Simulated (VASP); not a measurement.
# HoBi₂IO₄: which moments are parallel?

HoBi₂IO₄ in the tetragonal space group P4/mmm. Collinear spins, PBEsol+U in VASP. Arrows show the moments; their direction in space is only a way to draw them. Other atoms are drawn small. Thin lines mark a cell that repeats in the calculation.

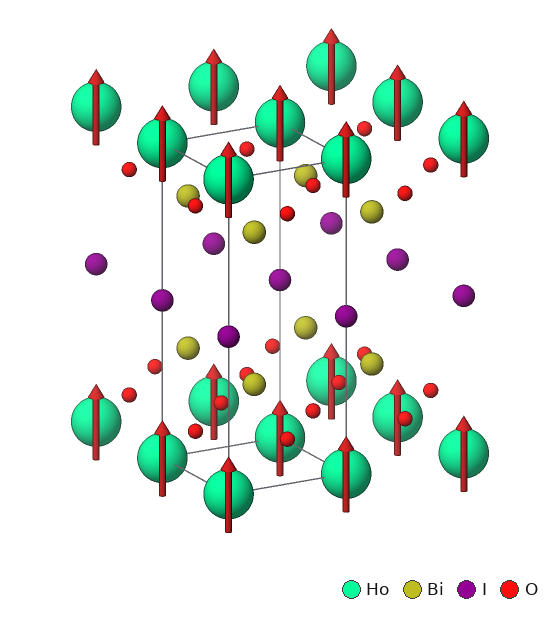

The Ho atoms carry 3.93 μB each, as VASP attributes them to the atoms. The cell that ran holds one such atom, so the moments of all Ho atoms are parallel by construction. Whether this order is the lowest in energy takes runs of other orders to tell.

Measured cost: 7.4 min on 2 MPI ranks of Intel Xeon Platinum 8375C at 2.90GHz (Ice Lake), shared host (VASP, SCF, PBEsol+U, spin-polarised, HoBi2IO4, 8 atoms, k-mesh 5×5×2, cutoff 480 eV).
